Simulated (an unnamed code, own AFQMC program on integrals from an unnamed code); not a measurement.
**AlGeH₂ (doublet): quantum Monte Carlo beside coupled cluster at scale of all distances = 1.115, cc-pVDZ**

How near does AFQMC come to the top of the ladder for AlGeH₂ (doublet)?

The runs use the unnamed code, Gaussian basis, and an in-house AFQMC program on its integrals; all values are calculated; cc-pVDZ, frozen cores.

To be run: PBE (unrestricted); r2SCAN (unrestricted); PBE0 (unrestricted); B3LYP (unrestricted); wB97M-V (unrestricted); B2PLYP (unrestricted); CCSD(T) on UHF; CCSDT(Q) on UHF; Phaseless AFQMC, CISD trial on UHF; Phaseless AFQMC, single-determinant trial on UHF; Free-projection AFQMC, CISD trial on UHF.

8 further runs of the same task are left out: 1 for a known fault of the program, 7 that didn't finish. Runs told in other sessions of the task aren't counted.

## Step 1: The geometry

The geometry derives from a PBE0/def2-TZVP stationary point (not a proven minimum). All distances are scaled together. No spin-orbit coupling is included. The filled d shell of Ge may be among the frozen orbitals whatever the setting's name suggests.

4 atoms, charge 0, spin multiplicity 2.

Atoms are counted from 1 here; the program's logs count them from 0.

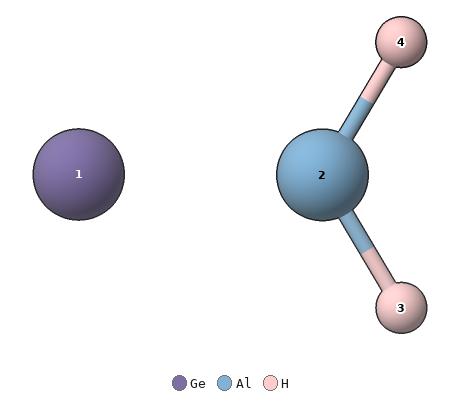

The geometry (germanium purple, aluminium light blue, hydrogen pink); atoms are numbered from 1 in the order of the file.

As a file:

```xyz
4

Ge    0.0000    0.0000    0.8178
Al    0.0000    0.0000   -1.9856
H     0.0000   -1.5327   -2.8921
H     0.0000    1.5327   -2.8921
```

## Step 2: PBE (unrestricted)

in.yaml reads:

```yaml
crystal:
  periodic: [false, false, false]
  atoms:
    - {symbol: Ge, position_ang: [0.000000, 0.000000, 0.817781]}
    - {symbol: Al, position_ang: [0.000000, 0.000000, -1.985558]}
    - {symbol: H, position_ang: [0.000000, -1.532709, -2.892140]}
    - {symbol: H, position_ang: [0.000000, 1.532709, -2.892140]}
basis:
  gaussian: {orbitals: cc-pVDZ}
magnetization: {spin_polarized: true, initial_magnetization: 1}
hamiltonian: {xc: {name: PBE}}
output: {orbitals: {seedname: orbitals}}
```

Launch:

```sh
$ dft run in.yaml --threads 1 --pin off --events-out ev --progress --plain --max-ram 1382MiB
```

The program printed:

```text
Functional definition: PBE
  name "PBE"
  cite "Perdew, Burke & Ernzerhof, Phys. Rev. Lett. 77, 3865 (1996) doi:10.1103/PhysRevLett.77.3865"
  parent pbe
  parameter kappa = 0.804
  parameter beta = 0.06672455060314922
  exchange = pbe_x(kappa = kappa, mu = beta*pi^2/3)
  correlation = pbe_c(beta = beta)
595 factors; integrals over basis functions are off by at most 1.2e-3 eV
mean field evaluation 1: about -63130.6805 eV, gradient 1.0e1 eV
mean field evaluation 2: about -63107.5622 eV, gradient 3.9e1 eV
mean field evaluation 4: about -63131.8151 eV, gradient 2.2e0 eV
mean field evaluation 8: about -63131.8637 eV, gradient 2.8e-2 eV
mean field evaluation 16: about -63131.8637 eV, gradient 4.6e-5 eV
mean field evaluation 32: about -63130.8537 eV, gradient 5.1e-2 eV
mean field evaluation 64: about -63131.6348 eV, gradient 2.8e-1 eV
mean field evaluation 96: about -63131.3771 eV, gradient 3.1e0 eV
mean field -63131.86372285 eV, -2320.0531995004 hartree, gradient 2.1e-6 eV, S^2 0.752618; 16 other end points of the search recorded, 0 dependent functions left out
reference -63131.86376074 eV, -2320.0532008929 hartree; 24, 23 occupied and 31, 32 virtual orbitals, 595 factors
Total energy: -63131.86376074 eV, -2320.0532008929 hartree
```

Run time: 8.5 s. Hardware: 1 thread of Intel Xeon 6975P-C (Granite Rapids), shared host.

From the report: ⟨S²⟩ of the determinant 0.753 (pure doublet: 0.75).

## Step 3: r2SCAN (unrestricted)

in.yaml: that of step 2 with these lines changed.

```diff
@@ -10,3 +10,2 @@
 magnetization: {spin_polarized: true, initial_magnetization: 1}
-hamiltonian: {xc: {name: PBE}}
-output: {orbitals: {seedname: orbitals}}
+hamiltonian: {xc: {name: r2SCAN}}
```

Same command.

The program printed:

```text
Functional definition: r2SCAN
  name "r2SCAN"
  cite "Furness, Kaplan, Ning, Perdew & Sun, J. Phys. Chem. Lett. 11, 8208 (2020) doi:10.1021/acs.jpclett.0c02405"
  cite "Furness, Kaplan, Ning, Perdew & Sun, J. Phys. Chem. Lett. 11, 9248 (2020) doi:10.1021/acs.jpclett.0c03077"
  parent r2scan
  parameter k0 = 0.174
  parameter k1 = 0.065
  parameter a1 = 4.9479
  exchange = r2scan_x(k0 = k0, k1 = k1, a1 = a1)
  correlation = r2scan_c
595 factors; integrals over basis functions are off by at most 1.2e-3 eV
mean field evaluation 1: about -63142.1876 eV, gradient 8.2e0 eV
mean field evaluation 2: about -63139.2252 eV, gradient 1.7e1 eV
mean field evaluation 4: about -63142.9722 eV, gradient 1.3e0 eV
mean field evaluation 8: about -63142.9871 eV, gradient 1.9e-2 eV
mean field evaluation 16: about -63142.9871 eV, gradient 3.0e-5 eV
mean field evaluation 32: about -63142.1876 eV, gradient 8.2e0 eV
mean field evaluation 64: about -63142.7461 eV, gradient 4.5e-6 eV
mean field evaluation 96: about -63142.2441 eV, gradient 7.1e-1 eV
mean field evaluation 128: about -63141.5796 eV, gradient 5.4e0 eV
mean field -63142.99274407 eV, -2320.4621834868 hartree, gradient 4.9e-6 eV, S^2 0.895469; 18 other end points of the search recorded, 0 dependent functions left out
reference -63142.99275813 eV, -2320.4621840037 hartree; 24, 23 occupied and 31, 32 virtual orbitals, 595 factors
Total energy: -63142.99275813 eV, -2320.4621840037 hartree
```

Run time: 25 s. Hardware: 1 thread of Intel Xeon 6975P-C (Granite Rapids), shared host.

From the report: ⟨S²⟩ of the determinant 0.895 (pure doublet: 0.75).

## Step 4: PBE0 (unrestricted)

in.yaml: that of step 3 with these lines changed.

```diff
@@ -10,2 +10,3 @@
 magnetization: {spin_polarized: true, initial_magnetization: 1}
-hamiltonian: {xc: {name: r2SCAN}}
+hamiltonian: {xc: {name: PBE0}}
+output: {orbitals: {seedname: orbitals}}
```

Launched as before.

The program printed:

```text
Functional definition: PBE0
  name "PBE0"
  cite "Adamo & Barone, J. Chem. Phys. 110, 6158 (1999) doi:10.1063/1.478522"
  cite "Perdew, Burke & Ernzerhof, Phys. Rev. Lett. 77, 3865 (1996) doi:10.1103/PhysRevLett.77.3865"
  parent pbe
  parameter a = 0.25
  parameter kappa = 0.804
  parameter beta = 0.06672455060314922
  exchange = (1 - a)*pbe_x(kappa = kappa, mu = beta*pi^2/3) + a*exact_x
  correlation = pbe_c(beta = beta)
595 factors; integrals over basis functions are off by at most 1.2e-3 eV
mean field evaluation 1: about -63133.1062 eV, gradient 7.8e0 eV
mean field evaluation 2: about -63133.1341 eV, gradient 7.6e0 eV
mean field evaluation 4: about -63133.9104 eV, gradient 4.0e-1 eV
mean field evaluation 8: about -63133.9267 eV, gradient 4.1e-2 eV
mean field evaluation 16: about -63133.9268 eV, gradient 7.0e-5 eV
mean field evaluation 32: about -63133.8236 eV, gradient 8.7e-1 eV
mean field -63133.92675922 eV, -2320.1290146889 hartree, gradient 5.9e-6 eV, S^2 0.753458; 2 other end points of the search recorded, 0 dependent functions left out
reference -63133.92678768 eV, -2320.1290157347 hartree; 24, 23 occupied and 31, 32 virtual orbitals, 595 factors
Total energy: -63133.92678768 eV, -2320.1290157347 hartree
```

Run time: 2.9 s. Hardware: 1 thread of Intel Xeon 6975P-C (Granite Rapids), shared host.

From the report: ⟨S²⟩ of the determinant 0.753 (pure doublet: 0.75).

## Step 5: B3LYP (unrestricted)

in.yaml: that of step 4 with these lines changed.

```diff
@@ -10,3 +10,2 @@
 magnetization: {spin_polarized: true, initial_magnetization: 1}
-hamiltonian: {xc: {name: PBE0}}
-output: {orbitals: {seedname: orbitals}}
+hamiltonian: {xc: {name: B3LYP}}
```

Same command.

The program printed:

```text
Functional definition: B3LYP
  name "B3LYP"
  cite "Stephens, Devlin, Chabalowski & Frisch, J. Phys. Chem. 98, 11623 (1994) doi:10.1021/j100096a001"
  cite "Becke, Phys. Rev. A 38, 3098 (1988) doi:10.1103/PhysRevA.38.3098"
  cite "Lee, Yang & Parr, Phys. Rev. B 37, 785 (1988) doi:10.1103/PhysRevB.37.785"
  cite "Vosko, Wilk & Nusair, Can. J. Phys. 58, 1200 (1980) doi:10.1139/p80-159"
  parameter a0 = 0.2
  parameter ax = 0.72
  parameter ac = 0.81
  exchange = (1 - a0 - ax)*slater_x + ax*b88_x + a0*exact_x
  correlation = (1 - ac)*vwn_rpa_c + ac*lyp_c
595 factors; integrals over basis functions are off by at most 1.2e-3 eV
mean field evaluation 1: about -63145.3092 eV, gradient 8.6e0 eV
mean field evaluation 2: about -63144.9934 eV, gradient 9.5e0 eV
mean field evaluation 4: about -63146.2265 eV, gradient 6.1e-1 eV
mean field evaluation 8: about -63146.2414 eV, gradient 4.5e-2 eV
mean field evaluation 16: about -63146.2414 eV, gradient 1.6e-4 eV
mean field evaluation 32: about -63146.0433 eV, gradient 2.5e-1 eV
mean field -63146.24140138 eV, -2320.5815694409 hartree, gradient 6.0e-6 eV, S^2 0.752201; 5 other end points of the search recorded, 0 dependent functions left out
reference -63146.24163407 eV, -2320.5815779921 hartree; 24, 23 occupied and 31, 32 virtual orbitals, 595 factors
Total energy: -63146.24163407 eV, -2320.5815779921 hartree
```

It took 4.6 s on 1 thread of Intel Xeon 6975P-C (Granite Rapids), shared host.

From the report: ⟨S²⟩ of the determinant 0.752 (pure doublet: 0.75).

## Step 6: wB97M-V (unrestricted)

in.yaml: that of step 5 with these lines changed.

```diff
@@ -10,2 +10,3 @@
 magnetization: {spin_polarized: true, initial_magnetization: 1}
-hamiltonian: {xc: {name: B3LYP}}
+hamiltonian: {xc: {name: wB97M-V}}
+output: {orbitals: {seedname: orbitals}}
```

Launched as before.

The program printed:

```text
Functional definition: wB97M-V
  name "wB97M-V"
  cite "Mardirossian & Head-Gordon, J. Chem. Phys. 144, 214110 (2016) doi:10.1063/1.4952647"
  cite "Becke, J. Chem. Phys. 107, 8554 (1997) doi:10.1063/1.475007"
  cite "Vydrov & Van Voorhis, J. Chem. Phys. 133, 244103 (2010) doi:10.1063/1.3521275"
  # Of w^i u^j: cxij and so on, Table III.
  parameter omega = 0.3/bohr
  parameter cx = 0.15
  parameter cx01 = 1.007
  parameter cx10 = 0.259
  parameter css00 = 0.443
  parameter css04 = -1.437
  parameter css10 = -4.535
  parameter css20 = -3.390
  parameter css43 = 4.278
  parameter cos00 = 1.000
  parameter cos10 = 1.358
  parameter cos20 = 2.924
  parameter cos21 = -8.812
  parameter cos60 = -1.390
  parameter cos61 = 9.142
  parameter b = 6.0
  parameter c = 0.01
  gx(w, u) = 1 - cx + cx01*u + cx10*w
  gss(w, u) = css00 + css04*u^4 + css10*w + css20*w^2 + css43*w^4*u^3
  gos(w, u) = cos00 + cos10*w + (cos20 + cos21*u)*w^2 + (cos60 + cos61*u)*w^6
  exchange = spin_sum(e_x_unif_sr(omega)*gx(b97_w, b97_u_x)) + cx*exact_x_sr(omega) + exact_x_lr(omega)
  correlation = spin_sum(e_c_pw_mod_same_spin*gss(b97_w, b97_u_same))
      + integral(e_c_pw_mod_opposite_spin*gos(b97_w_opposite, b97_u_opposite)) + vv10(b, c)
595 factors; integrals over basis functions are off by at most 1.2e-3 eV
186 factors; integrals over basis functions are off by at most 7.7e-6 eV
mean field evaluation 1: about -63139.5858 eV, gradient 7.4e0 eV
mean field evaluation 2: about -63140.3055 eV, gradient 3.3e0 eV
mean field evaluation 4: about -63140.4245 eV, gradient 2.5e-1 eV
mean field evaluation 8: about -63140.4345 eV, gradient 3.9e-2 eV
mean field evaluation 16: about -63140.4346 eV, gradient 1.6e-4 eV
mean field evaluation 32: about -63140.4143 eV, gradient 3.4e-1 eV
mean field -63140.43458760 eV, -2320.3681729707 hartree, gradient 5.4e-6 eV, S^2 0.752759; 2 other end points of the search recorded, 0 dependent functions left out
reference -63140.43463069 eV, -2320.3681745541 hartree; 24, 23 occupied and 31, 32 virtual orbitals, 595 factors
Total energy: -63140.43463069 eV, -2320.3681745541 hartree
```

It took 12 s on 1 thread of Intel Xeon 6975P-C (Granite Rapids), shared host; peak memory 0.27 GiB.

From the report: ⟨S²⟩ of the determinant 0.753 (pure doublet: 0.75).

## Step 7: B2PLYP (unrestricted)

in.yaml: that of step 6 with these lines changed.

```diff
@@ -10,3 +10,3 @@
 magnetization: {spin_polarized: true, initial_magnetization: 1}
-hamiltonian: {xc: {name: wB97M-V}}
-output: {orbitals: {seedname: orbitals}}
+hamiltonian: {xc: {name: B2PLYP}}
+correlation: {electrons: outside_noble_gas}
```

Same command.

The program printed:

```text
Functional definition: B2PLYP
  name "B2PLYP"
  cite "Grimme, J. Chem. Phys. 124, 034108 (2006) doi:10.1063/1.2148954"
  cite "Becke, Phys. Rev. A 38, 3098 (1988) doi:10.1103/PhysRevA.38.3098"
  cite "Lee, Yang & Parr, Phys. Rev. B 37, 785 (1988) doi:10.1103/PhysRevB.37.785"
  parameter a = 0.53
  parameter c = 0.27
  exchange = (1 - a)*b88_x + a*exact_x
  correlation = (1 - c)*lyp_c + c*(mp2_os + mp2_ss)
595 factors; integrals over basis functions are off by at most 1.2e-3 eV
mean field evaluation 1: about -63127.5603 eV, gradient 7.1e0 eV
mean field evaluation 2: about -63127.5592 eV, gradient 7.1e0 eV
mean field evaluation 4: about -63128.3590 eV, gradient 8.0e-1 eV
mean field evaluation 8: about -63128.3725 eV, gradient 4.3e-2 eV
mean field evaluation 16: about -63128.3726 eV, gradient 4.9e-5 eV
mean field evaluation 32: about -63128.3684 eV, gradient 1.0e-1 eV
mean field -63128.37258038 eV, -2319.9249023813 hartree, gradient 1.6e-6 eV, S^2 0.754363; 4 other end points of the search recorded, 0 dependent functions left out
19 core orbitals not correlated: weight in the atoms' cores, before any rotation towards them, 1.000 or more for the frozen orbitals, at most 0.000 for the correlated occupied ones
reference -63128.37272759 eV, -2319.9249077912 hartree; 5, 4 occupied and 31, 32 virtual orbitals, 595 factors
second order -4.22265934 eV of doubles, -0.00000000 eV of singles
Total energy: -63129.51284562 eV, -2319.9668063557 hartree
```

Wall time 2.7 s (1 thread of Intel Xeon 6975P-C (Granite Rapids), shared host).

From the report: ⟨S²⟩ of the determinant 0.754 (pure doublet: 0.75).

## Step 8: CCSD(T) on UHF

in.yaml: that of step 7 with these lines changed.

```diff
@@ -10,3 +10,2 @@
 magnetization: {spin_polarized: true, initial_magnetization: 1}
-hamiltonian: {xc: {name: B2PLYP}}
-correlation: {electrons: outside_noble_gas}
+correlation: {method: ccsd_t, electrons: outside_noble_gas, hamiltonian_folder: ham}
```

The command is unchanged.

The program printed:

```text
Functional definition: HF
  name "HF"
  cite "Fock, Z. Phys. 61, 126 (1930) doi:10.1007/BF01340294"
  parent pbe
  exchange = exact_x
  correlation = 0
595 factors; integrals over basis functions are off by at most 1.2e-3 eV
mean field evaluation 1: about -63084.1669 eV, gradient 7.7e0 eV
mean field evaluation 2: about -63084.1679 eV, gradient 7.7e0 eV
mean field evaluation 4: about -63085.3428 eV, gradient 1.1e0 eV
mean field evaluation 8: about -63085.3735 eV, gradient 3.8e-3 eV
mean field evaluation 16: about -63085.3916 eV, gradient 2.8e-2 eV
mean field evaluation 32: about -63085.3735 eV, gradient 7.9e-3 eV
mean field evaluation 64: about -63084.6605 eV, gradient 1.6e-6 eV
mean field evaluation 96: about -63085.3735 eV, gradient 2.7e-2 eV
mean field evaluation 128: about -63085.3384 eV, gradient 2.2e-1 eV
mean field evaluation 160: about -63085.3903 eV, gradient 2.2e-1 eV
mean field evaluation 192: about -63085.2104 eV, gradient 4.6e-2 eV
mean field evaluation 224: about -63084.5346 eV, gradient 7.1e-2 eV
mean field evaluation 256: about -63083.6367 eV, gradient 3.7e-1 eV
mean field evaluation 288: about -63083.6155 eV, gradient 2.0e0 eV
mean field evaluation 320: about -63082.0715 eV, gradient 2.0e-1 eV
mean field evaluation 352: about -63084.6653 eV, gradient 3.1e0 eV
mean field evaluation 384: about -63082.0451 eV, gradient 2.0e-4 eV
mean field evaluation 416: about -63084.6605 eV, gradient 1.3e-3 eV
mean field evaluation 448: about -63083.7151 eV, gradient 8.6e-2 eV
mean field evaluation 480: about -63081.8616 eV, gradient 3.9e-1 eV
mean field evaluation 512: about -63082.4371 eV, gradient 6.3e-3 eV
mean field evaluation 544: about -63081.5436 eV, gradient 6.7e-4 eV
mean field evaluation 576: about -63084.5626 eV, gradient 6.8e-2 eV
mean field evaluation 608: about -63083.6859 eV, gradient 8.1e-1 eV
mean field evaluation 640: about -63082.4281 eV, gradient 4.0e-1 eV
mean field evaluation 672: about -63081.8777 eV, gradient 6.0e0 eV
mean field evaluation 704: about -63085.3735 eV, gradient 9.5e-4 eV
mean field evaluation 736: about -63084.5349 eV, gradient 2.6e-2 eV
mean field evaluation 768: about -63081.5584 eV, gradient 1.0e0 eV
mean field evaluation 800: about -63081.8469 eV, gradient 1.7e0 eV
mean field evaluation 832: about -63081.6688 eV, gradient 3.5e0 eV
mean field evaluation 864: about -63085.3738 eV, gradient 6.5e-2 eV
mean field evaluation 896: about -63085.2105 eV, gradient 4.5e-3 eV
mean field evaluation 928: about -63083.4120 eV, gradient 2.4e0 eV
mean field evaluation 960: about -63084.4947 eV, gradient 1.0e0 eV
mean field evaluation 992: about -63080.9889 eV, gradient 7.8e0 eV
mean field evaluation 1024: about -63083.1364 eV, gradient 2.7e-3 eV
mean field evaluation 1056: about -63083.1326 eV, gradient 2.8e-1 eV
mean field evaluation 1088: about -63082.4394 eV, gradient 7.2e-2 eV
mean field evaluation 1120: about -63081.7838 eV, gradient 1.5e0 eV
mean field evaluation 1152: about -63085.3728 eV, gradient 8.6e-2 eV
mean field evaluation 1184: about -63085.2105 eV, gradient 5.0e-3 eV
mean field evaluation 1216: about -63084.6585 eV, gradient 6.8e-2 eV
mean field evaluation 1248: about -63084.6605 eV, gradient 2.7e-2 eV
mean field evaluation 1280: about -63083.7173 eV, gradient 3.2e-3 eV
mean field evaluation 1312: about -63080.5330 eV, gradient 8.9e0 eV
mean field evaluation 1344: about -63082.4371 eV, gradient 3.5e-3 eV
mean field evaluation 1376: about -63082.0451 eV, gradient 2.9e-3 eV
mean field -63085.39161841 eV, -2318.3453811623 hartree, gradient 3.1e-6 eV, S^2 0.984917; 24 other end points of the search recorded, 0 dependent functions left out
determinant -63085.39161841 eV, -2318.3453811623 hartree, with singles and doubles -63089.60743612 eV, -2318.5003096056 hartree
determinant -63085.21052903 eV, -2318.3387262502 hartree, with singles and doubles -63089.44876681 eV, -2318.4944786161 hartree
determinant -63084.66050271 eV, -2318.3185131560 hartree, with singles and doubles -63088.58567540 eV, -2318.4627605915 hartree
determinant -63084.56229004 eV, -2318.3149039067 hartree, with singles and doubles -63088.55180177 eV, -2318.4615157588 hartree
determinant -63084.53492057 eV, -2318.3138980972 hartree, with singles and doubles -63088.55041724 eV, -2318.4614648783 hartree
determinant -63083.71727555 eV, -2318.2838501971 hartree, with singles and doubles -63088.10389107 eV, -2318.4450553441 hartree
determinant -63083.13641272 eV, -2318.2625038818 hartree, with singles and doubles -63087.41397442 eV, -2318.4197013747 hartree
determinant -63082.43710011 eV, -2318.2368046173 hartree, with singles and doubles -63086.38426068 eV, -2318.3818600928 hartree
determinant -63082.07113386 eV, -2318.2233556060 hartree, with singles and doubles -63086.44857999 eV, -2318.3842237838 hartree
determinant -63082.04511923 eV, -2318.2223995859 hartree, with singles and doubles -63086.22712551 eV, -2318.3760854820 hartree
determinant -63085.39161841 eV, -2318.3453811623 hartree, with singles and doubles -63089.63249804 eV, -2318.5012306142 hartree
determinant -63085.21052903 eV, -2318.3387262502 hartree, with singles and doubles -63089.44865075 eV, -2318.4944743507 hartree
determinant -63085.37351463 eV, -2318.3447158606 hartree, with singles and doubles -63089.63916312 eV, -2318.5014755515 hartree
determinant -63085.37351463 eV, -2318.3447158606 hartree, with singles and doubles -63089.63893689 eV, -2318.5014672377 hartree
19 core orbitals not correlated: weight in the atoms' cores, before any rotation towards them, 1.000 or more for the frozen orbitals, at most 0.000 for the correlated occupied ones
reference -63085.37351463 eV, -2318.3447158606 hartree; 5, 4 occupied and 31, 32 virtual orbitals, 595 factors
second order -3.22370599 eV of doubles, -0.00000000 eV of singles
cycle   1  -4.26541946 eV  change    2.8e-6 eV  update   2.4e-6
perturbative correction -0.11628049 eV, -0.0042732293 hartree
Total energy: -63089.75521458 eV, -2318.5057403637 hartree
```

Run time: 22 s. Hardware: 1 thread of Intel Xeon 6975P-C (Granite Rapids), shared host.

From the report: ⟨S²⟩ of the determinant 0.761 (pure doublet: 0.75); correlation -4.3817 eV; T1 0.020; largest double amplitude 0.09.

This run also writes the integrals to the folder ham.

(Continued in part 2 of 2.)
